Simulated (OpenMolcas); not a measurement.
# V⁴⁺ among point charges: CASSCF levels and susceptibility

How does a field of 6 point charges split the states of V⁴⁺, and what χT follows?

Method: state-averaged CASSCF, spin-orbit coupling by RASSI with atomic mean-field integrals. Code: OpenMolcas 26.06.

1 further run of the same task is left out (it didn't finish).

## (1) What is computed

```
Species                           : V⁴⁺ (vanadium, Z = 23, 19 electrons)
Basis                             : ANO-RCC-VTZP [6s5p3d2f1g], 59 functions
Scalar Hamiltonian                : DKH2, point nucleus
Inactive shells                   : 1s 2s 2p 3s 3p
Active space                      : 1 electron in 5 orbitals (3d)
Some configurations of this space : 3d
Orbitals                          : optimised for each spin and parity, averaged over all roots
```

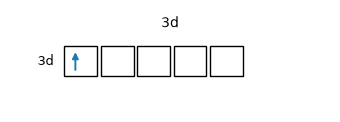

Occupation of the outer shells (arrows by Hund's rule).

The ion sits among 6 point charges of -2.2 e arranged as a tetragonal octahedron (D4h), 1.88 Å from the ion, with the axial distance 1.786 Å. The active orbitals were held to one l.

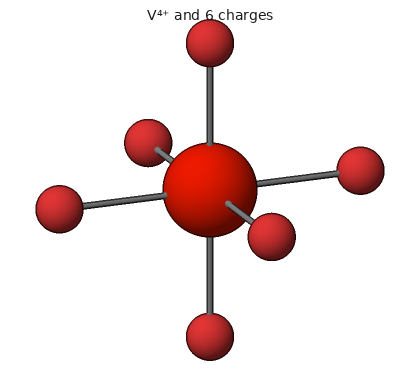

The ion and the point charges (red).

The work runs as a chain of OpenMolcas steps in one folder; each step below is one input file. Labels, J, g values, rates, χT and fits are worked out afterwards by a script from the matrices that RASSI stores. The input lists half of the charges; inversion (Group=XYZ) makes the rest.

## (2) Basis and integrals

a.inp

```
&GATEWAY
Coord
1

V 0.0 0.0 0.0
Basis=ANO-RCC-VTZP
Group=XYZ
NoMove
AngMom=0.0 0.0 0.0
AMFI
XField
3 Angstrom 0
1.880000 0.000000 0.000000 -2.200000
0.000000 1.880000 0.000000 -2.200000
0.000000 0.000000 1.786000 -2.200000
&SEWARD
```

Command:

```bash
OMP_NUM_THREADS=1 MOLCAS_MEM=1689 MOLCAS_PROJECT=a pymolcas a.inp > a.log
```

The program printed:

```text
Basis set label: V.ANO-RCC...6S5P3D2F1G.

      Electronic valence basis set:
      ------------------
      Associated Effective Charge  23.000000 au
      Associated Actual Charge     23.000000 au
      Nuclear Model: Point charge

      Shell  nPrim  nBasis  Cartesian Spherical Contaminant
         s      21       6        X
         p      15       5        X
         d      10       3                 X
         f       6       2                 X
         g       4       1                 X
                  Relativistic Douglas-Kroll-Hess integrals:
                    - DKH order of Hamiltonian: 2
                    - DKH order of Properties : 0
                  Atomic mean-field integrals
```

## (3) Reference wave functions, doublets of even parity, 5 roots

a.inp

```
&RASSCF
FileOrb=start.orb
Symmetry=1
Spin=2
nActEl=1 0 0
Inactive=3 6
Ras2=5 0
CIRoot=5 5 1
SDav=5
CIMx=300
Iter=120 100
PrWF=0.3
OrbListing=Nothing
MaxOrb=0
SupSym
1
15 4 5 6 7 8 12 13 14 15 16 17 18 19 20 21
0
LevShft=1.5
>>> COPY $Project.JobIph JOB001
```

start.orb holds the contracted functions of the basis, ordered by shell, or the orbitals of the step before.

The program printed:

```text
Wave function specifications:
      -----------------------------

      Number of closed shell electrons          18
      Number of electrons in active shells       1
      Max number of holes in RAS1 space          0
      Max nr of electrons in RAS3 space          0
      Number of inactive orbitals                9
      Number of active orbitals                  5
      Number of secondary orbitals              45
      Spin quantum number                      0.5
      State symmetry                             1
Orbital specifications:
      -----------------------

      Symmetry species                           1   2
                                                ag  au
      Frozen orbitals                            0   0
      Inactive orbitals                          3   6
      Active orbitals                            5   0
      RAS1 orbitals                              0   0
      RAS2 orbitals                              5   0
      RAS3 orbitals                              0   0
      Secondary orbitals                        22  23
      Deleted orbitals                           0   0
      Number of basis functions                 30  29
      Number of CSFs                             5
      Number of root(s) required                 5
      Iter CI   SX   CI       RASSCF       Energy    max ROT     max BLB   max BLB  Level Ln srch  Step   QN
          iter iter root      energy       change     param      element    value   shift minimum  type update
 Nr of preliminary CI iterations:   1
        1   1   10    0  -959.54886728    0.00E+00   2.22E-01*   6  12 2 -5.42E-01*  0.86   0.00    SX    NO
        2   1    9    0  -959.80555610   -2.57E-01* -8.01E-02    5  14 2 -6.68E-02*  0.90   0.00    SX    NO
        3   1    9    0  -959.81996220   -1.44E-02* -2.87E-02    6  15 2 -2.34E-02*  0.93   0.00    SX    NO
        4   1    8    0  -959.82183797   -1.88E-03* -1.24E-02    6  15 2 -7.49E-03*  0.94   0.00    SX    NO
        5   1    8    0  -959.82210788   -2.70E-04*  7.57E-03    6  15 2 -2.41E-03*  0.95   1.63    LS   YES
        6   1    7    0  -959.82215553   -4.77E-05*  1.14E-03    5  14 2  7.28E-04*  0.95   1.03    QN   YES
        7   1    7    0  -959.82215738   -1.85E-06*  6.20E-04    5  14 2  2.71E-04*  0.95   1.54    LS   YES
        8   1    6    0  -959.82215765   -2.63E-07*  1.47E-04    6  12 2  7.20E-05   0.95   1.00    QN   YES
        9   1    4    0  -959.82215766   -1.90E-08*  1.16E-05    3   9 1  1.60E-05   0.95   1.05    QN   YES
       10   1    4    0  -959.82215766   -2.25E-10   2.39E-06    3   9 1  4.38E-06   0.95   1.29    QN   YES
      Convergence after 10 iterations
       11   1    4    0  -959.82215766   -1.76E-11   2.39E-06    6   9 2  3.22E-07   0.95   1.29    QN   YES
      Natural orbitals and occupation numbers for root  1
      sym 1:   1.000000  -0.000000   0.000000   0.000000   0.000000
      Natural orbitals and occupation numbers for root  2
      sym 1:   0.000000   1.000000   0.000000  -0.000000   0.000000
      Natural orbitals and occupation numbers for root  3
      sym 1:   0.000000   0.000000   0.000000   1.000000   0.000000
::    RASSCF root number  1 Total energy:   -959.83872277
::    RASSCF root number  2 Total energy:   -959.83126876
::    RASSCF root number  3 Total energy:   -959.83126876
::    RASSCF root number  4 Total energy:   -959.81178637
::    RASSCF root number  5 Total energy:   -959.79774167
```

## (4) RASSI: spin-orbit coupling between the states

a.inp

```
&RASSI
NrOfJobIphs=1 5
1 2 3 4 5
IphNames
JOB001
EJob
SpinOrbit
DIPRint=1.0
SOCoupling=1000.0
Subsets=2
Property=9
'ANGMOM' 1 'ANGMOM' 2 'ANGMOM' 3 'MLTPL  1' 1 'MLTPL  1' 2 'MLTPL  1' 3
'AMFI' 1 'AMFI' 2 'AMFI' 3
SOProperty=3
'ANGMOM' 1 'ANGMOM' 2 'ANGMOM' 3
```

The program printed:

```text
SPIN-FREE ENERGIES:
  (Shifted by EMIN (a.u.) =       -959.8387227680)

 SF State       Relative EMIN(au)   Rel lowest level(eV)    D:o, cm**(-1)      L_eff

     1             0.0000000000        0.0000000000              0.0000         2.0
     2             0.0074540107        0.2028339635           1635.9662         2.0
     3             0.0074540107        0.2028339635           1635.9662         2.0
     4             0.0269363946        0.7329766367           5911.8553         2.0
     5             0.0409811025        1.1151526077           8994.3124         2.0
     Dipole printing threshold changed to   1.00000000E+00
Eigenvalues of complex Hamiltonian:
   -----------------------------------
  (Shifted by EMIN (a.u.) =       -959.8387227680)

 SO State       Relative EMIN(au)   Rel lowest level(eV)    D:o, cm**(-1)     J-value

     1            -0.0001231786        0.0000000000              0.0000         1.1
     2            -0.0001231786        0.0000000000              0.0000         1.1
     3             0.0068576014        0.1899567021           1532.1041         1.9
     4             0.0068576014        0.1899567021           1532.1041         1.9
     5             0.0080447132        0.2222596593           1792.6450         1.9
     6             0.0080447132        0.2222596593           1792.6450         1.9
     7             0.0270109551        0.7383573929           5955.2540         1.2
     8             0.0270109551        0.7383573929           5955.2540         1.2
     9             0.0410354272        1.1199827215           9033.2698         2.1
    10             0.0410354272        1.1199827215           9033.2698         2.1
Weights of the five most important spin-orbit-free states for each spin-orbit state.

 SO State  Total energy (au)           Spin-free states, spin, and weights
 -------------------------------------------------------------------------------------------------------
    1        -0.000123       1 0.5  0.9886    2 0.5  0.0048    3 0.5  0.0048    4 0.5  0.0019    5 0.5  0.0000
    2        -0.000123       1 0.5  0.9886    2 0.5  0.0048    3 0.5  0.0048    4 0.5  0.0019    5 0.5  0.0000
    3         0.006858       2 0.5  0.4992    3 0.5  0.4992    5 0.5  0.0016    4 0.5  0.0000    1 0.5  0.0000
    4         0.006858       2 0.5  0.4992    3 0.5  0.4992    5 0.5  0.0016    4 0.5  0.0000    1 0.5  0.0000
    5         0.008045       3 0.5  0.4944    2 0.5  0.4944    1 0.5  0.0099    4 0.5  0.0012    5 0.5  0.0000
    6         0.008045       3 0.5  0.4944    2 0.5  0.4944    1 0.5  0.0099    4 0.5  0.0012    5 0.5  0.0000
    7         0.027011       4 0.5  0.9969    1 0.5  0.0016    2 0.5  0.0008    3 0.5  0.0008    5 0.5  0.0000
    8         0.027011       4 0.5  0.9969    1 0.5  0.0016    2 0.5  0.0008    3 0.5  0.0008    5 0.5  0.0000
    9         0.041035       5 0.5  0.9984    3 0.5  0.0008    2 0.5  0.0008    1 0.5  0.0000    4 0.5  0.0000
   10         0.041035       5 0.5  0.9984    3 0.5  0.0008    2 0.5  0.0008    1 0.5  0.0000    4 0.5  0.0000
 -------------------------------------------------------------------------------------------------------
```

These steps: 9 s of run time, 1 thread, shared host.

States without spin-orbit coupling:

| state | degeneracy | E (cm-1) | free-ion L (%) |
| --- | --- | --- | --- |
| 2B2 | 1 | 0 | D (100) |
| 2E | 2 | 1636 | D (100) |
| 2B1 | 1 | 5912 | D (100) |
| 2A1 | 1 | 8994 | D (100) |

With spin-orbit coupling:

| E (cm-1) | Degeneracy | Label | 2S+1 | g |
| --- | --- | --- | --- | --- |
| 0.0 | 2 | E3/2 | 2 | 1.60 1.71 1.71 |
| 1532 | 2 | E1/2 | 2 | 0.00 0.19 0.19 |
| 1793 | 2 | E3/2 | 2 | 0.40 0.40 3.91 |
| 5955 | 2 | E3/2 | 2 | 2.11 2.11 2.31 |
| 9033 | 2 | E1/2 | 2 | 2.00 2.19 2.19 |

Principal g values are given for doublets only; a zero marks a field direction without first-order Zeeman splitting.

Powder χT (cm³ K/mol): 0.26 at 2 K, 0.27 at 5 K, 0.27 at 10 K, 0.27 at 20 K, 0.28 at 50 K, 0.30 at 100 K, 0.31 at 150 K, 0.33 at 200 K, 0.35 at 250 K, 0.36 at 300 K.

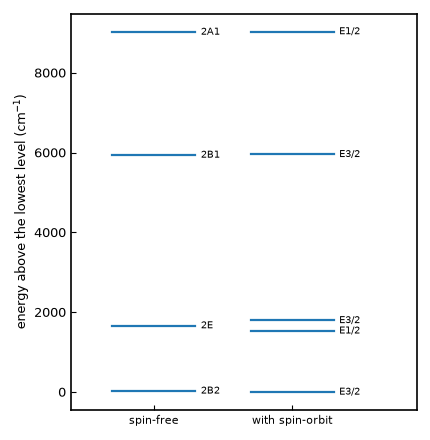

The states in the field without (left) and with (right) spin-orbit coupling.

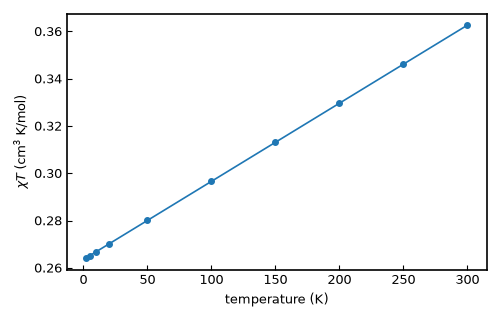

χT against temperature.

Orbitals of the lowest block (energies include the constant potential of the surroundings):

| shell | space | energy (hartree) | mean occupation | ⟨r²⟩ (bohr²) |
| --- | --- | --- | --- | --- |
| 1s | inactive | -201.1427 | 2.000 | 0.00589 |
| 2s | inactive | -22.5033 | 2.000 | 0.110 |
| 2p | inactive | -18.4034 | 6.000 | 0.0915 |
| 3s | inactive | -1.4175 | 2.000 | 0.976 |
| 3p | inactive | -0.1781 | 6.000 | 1.11 |
| 3d | RAS2 |  | 1.000 | 1.49 |

## (5) What came out

| quantity | value |
| --- | --- |
| method | CASSCF |
| spin-free ground state | 2B2, 1-fold in its orbital part |
| first state of the same spin within the active space | 2E at 1640 cm⁻¹ |
| lowest level | 2-fold E3/2, g = 1.60, 1.71, 1.71 |
| next level | 1532.1 cm⁻¹ |
| χT at 300 K | 0.36 cm³ K/mol |
| effective moment at 300 K | 1.70 μB |

What this shows: The spin-free ground state (2B2) comes to 100 % from free-ion D terms and keeps the highest spin of the shell. χT at 300 K is 0.36, against 0.38 cm³ K/mol for the spin alone; near agreement at one temperature doesn't show that the orbital moment is quenched. The field of point charges can differ much from that of real complexes. Point charges carry no covalency, so the field is a model and not that of real ligands.

The OpenMolcas run behind this took 9 s of wall time on one thread (processor not recorded).
